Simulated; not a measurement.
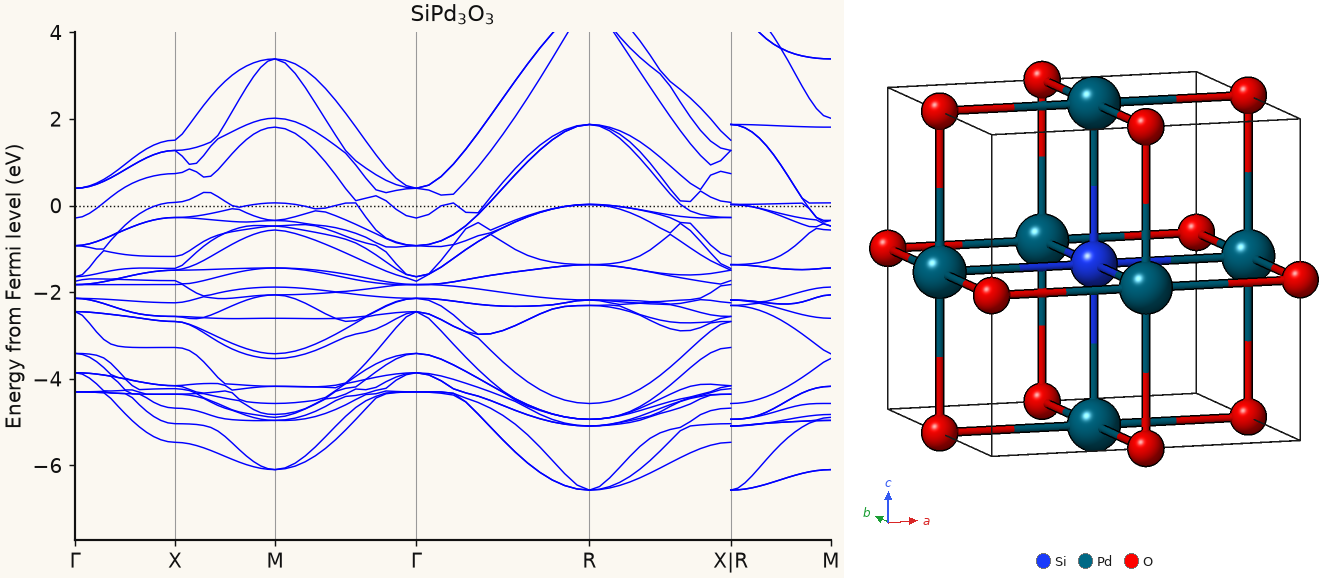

Band structure, beside the structure. Energies are counted from the Fermi level.

System: SiPd₃O₃, space group Pm-3m (No. 221), 7 atoms in the cell.

Method: DFT PBE, scalar-relativistic, plane waves, PAW, no spin polarisation, 8×8×8 k mesh, Gaussian smearing of 0.1 eV.

Metal, semiconductor or insulator?

A metal: bands cross the Fermi level along this path.

The structure is an invented one, so it need not be a known or stable phase.

Run time: the PBE single point behind this (7 atoms in its input) took 57 s (wall time) on one thread of AMD EPYC 9R14 (Zen 4), with a peak memory of 0.56 GiB. The host was shared, so the time is rough. The program was a development build.
